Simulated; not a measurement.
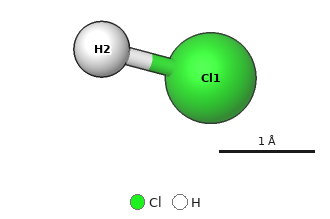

*The input geometry (ball-and-stick view, seen at an oblique angle; atoms are numbered from 1 in the order of the input).*

Bond lengths as drawn: Cl–H 1.28 Å.

# Run report: HCl, geometry relaxation

System: HCl.
Method: RKS PBE0-D4/def2-TZVP.

Figures and captions count atoms from 1; the log counts them from 0 in places.

Input file:
```yaml
crystal:
  periodic: [false, false, false]
  atoms:
    - {symbol: Cl, position_ang: [2.623756, -0.695884, -1.452518]}
    - {symbol: H, position_ang: [2.005401, -1.125610, -0.413059]}
basis:
  gaussian: {orbitals: def2-TZVP}
hamiltonian: {xc: pbe0, dispersion: d4}
relax: {f_tol: 0.005, max_steps: 200}
```

Machine: 4 threads of Arm Neoverse V2, 23 GiB of memory available, shared host.

Run as:
```bash
dft run in.yaml --threads 4 --pin off --events-out ev --progress --plain --max-ram 9574MiB
```

The program's output:
```
Functional definition: PBE0
  name "PBE0"
  cite "Adamo & Barone, J. Chem. Phys. 110, 6158 (1999) doi:10.1063/1.478522"
  cite "Perdew, Burke & Ernzerhof, Phys. Rev. Lett. 77, 3865 (1996) doi:10.1103/PhysRevLett.77.3865"
  parent pbe
  parameter a = 0.25
  parameter kappa = 0.804
  parameter beta = 0.06672455060314922
  exchange = (1 - a)*pbe_x(kappa = kappa, mu = beta*pi^2/3) + a*exact_x
  correlation = pbe_c(beta = beta)
312 factors; their error is unknown
mean field evaluation 1: about -12535.0594 eV, gradient 9.4e0 eV
mean field evaluation 2: about -12535.1406 eV, gradient 8.7e0 eV
mean field evaluation 4: about -12535.2775 eV, gradient 2.2e-1 eV
mean field evaluation 8: about -12535.3161 eV, gradient 5.7e-4 eV
mean field -12535.31610297 eV, -460.6643700418 hartree, gradient 4.2e-5 eV, S^2 0.000000; 0 other end points of the search recorded, 0 dependent functions left out
the calculation of the forces begins
reference -12535.31611834 eV, -460.6643706065 hartree; 9, 9 occupied and 34, 34 virtual orbitals, 312 factors
relax step   1: F+E_penalty+E_count = -12535.32068458 eV  Δ(F+E_penalty+E_count) = +0.000e0 eV  max|allowed force component| = 1.212e-1 eV/Å  Δτ_max = 0.0000 Å  (21 SCF iters, accepted)
these checks for a lower state are left out or cut short: starts, cluster_reference, orbital_swaps, neighbouring_geometries, increment
312 factors; their error is unknown
mean field evaluation 16: about -12535.3164 eV, gradient 9.6e-6 eV
mean field -12535.31639902 eV, -460.6643809214 hartree, gradient 9.9e-6 eV, S^2 0.000000; 0 other end points of the search recorded, 0 dependent functions left out
the calculation of the forces begins
reference -12535.31641438 eV, -460.6643814857 hartree; 9, 9 occupied and 34, 34 virtual orbitals, 312 factors
relax step   2: F+E_penalty+E_count = -12535.32097843 eV  Δ(F+E_penalty+E_count) = -2.939e-4 eV  max|allowed force component| = 4.941e-2 eV/Å  Δτ_max = 0.0014 Å  (25 SCF iters, accepted)
these checks for a lower state are left out or cut short: starts, cluster_reference, orbital_swaps, neighbouring_geometries, increment
312 factors; their error is unknown
mean field -12535.31645841 eV, -460.6643831041 hartree, gradient 6.6e-6 eV, S^2 0.000000; 0 other end points of the search recorded, 0 dependent functions left out
the calculation of the forces begins
reference -12535.31647376 eV, -460.6643836680 hartree; 9, 9 occupied and 34, 34 virtual orbitals, 312 factors
relax step   3: F+E_penalty+E_count = -12535.32103631 eV  Δ(F+E_penalty+E_count) = -5.788e-5 eV  max|allowed force component| = 3.805e-4 eV/Å  Δτ_max = 0.0010 Å  (19 SCF iters, accepted)
312 factors; their error is unknown
mean field evaluation 32: about -12535.2776 eV, gradient 6.1e-1 eV
```

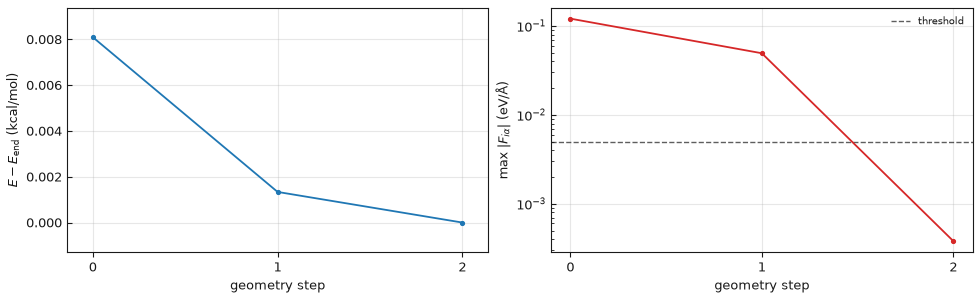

*Progress of the relaxation, step by step (the first geometry is step 0 here and step 1 in the log).*

The atoms keep their places after the best rigid fit (all moves are under 0.005 Å). Among the contacts that change: Cl1–H2 1.284 → 1.279 Å. Over 2 geometry steps the energy falls by 0.01 kcal/mol. The largest force component goes from 0.12 to 0.00038 eV/Å. (Atoms are counted from 1 in the order of the input.)

```
mean field -12535.31645841 eV, -460.6643831041 hartree, gradient 6.6e-6 eV, S^2 0.000000; 1 other end points of the search recorded, 0 dependent functions left out
the calculation of the forces begins
reference -12535.31647376 eV, -460.6643836680 hartree; 9, 9 occupied and 34, 34 virtual orbitals, 312 factors
Total energy: -12535.32105166 eV, -460.6645519026 hartree
Atom 0 at     2.622625    -0.696670    -1.450617 Å, force     0.000226     0.000157    -0.000380 eV/Å
Atom 1 at     2.006532    -1.124824    -0.414960 Å, force    -0.000226    -0.000157     0.000380 eV/Å
Dipole moment:    -0.126514    -0.087921     0.212671 e Å
```

Trajectory as extended XYZ (Å, eV, eV/Å), 3 frames, from step=1 to step=3:
```
2
Properties=species:S:1:pos:R:3:forces:R:3 step=1 energy=-12535.32069
Cl    2.6238   -0.6959   -1.4525   -0.0721  -0.0501   0.1212
H     2.0054   -1.1256   -0.4131    0.0721   0.0501  -0.1212
2
Properties=species:S:1:pos:R:3:forces:R:3 step=2 energy=-12535.32098
Cl    2.6231   -0.6964   -1.4514   -0.0294  -0.0204   0.0494
H     2.0061   -1.1251   -0.4142    0.0294   0.0204  -0.0494
2
Properties=species:S:1:pos:R:3:forces:R:3 step=3 energy=-12535.32104
Cl    2.6226   -0.6967   -1.4506    0.0002   0.0002  -0.0004
H     2.0065   -1.1248   -0.4150   -0.0002  -0.0002   0.0004
```

Key numbers:

| quantity | value |
| --- | --- |
| outcome | converged |
| total energy | −12535.3211 eV |
| mean-field energy | −12535.3165 eV |
| dispersion energy | −0.0046 eV |
| SCF solution under orbital rotations | stable |
| largest force (length of the vector) at the end | under 0.001 eV/Å |
| dipole moment | 1.26 D |
| peak memory | 0.48 GiB |

Timing: the PBE0-D4/def2-TZVP relaxation behind this (2 atoms in its input) took 0.5 s of wall time on 4 threads of Arm Neoverse V2. The machine was shared, so the time is rough. The program was a development build.
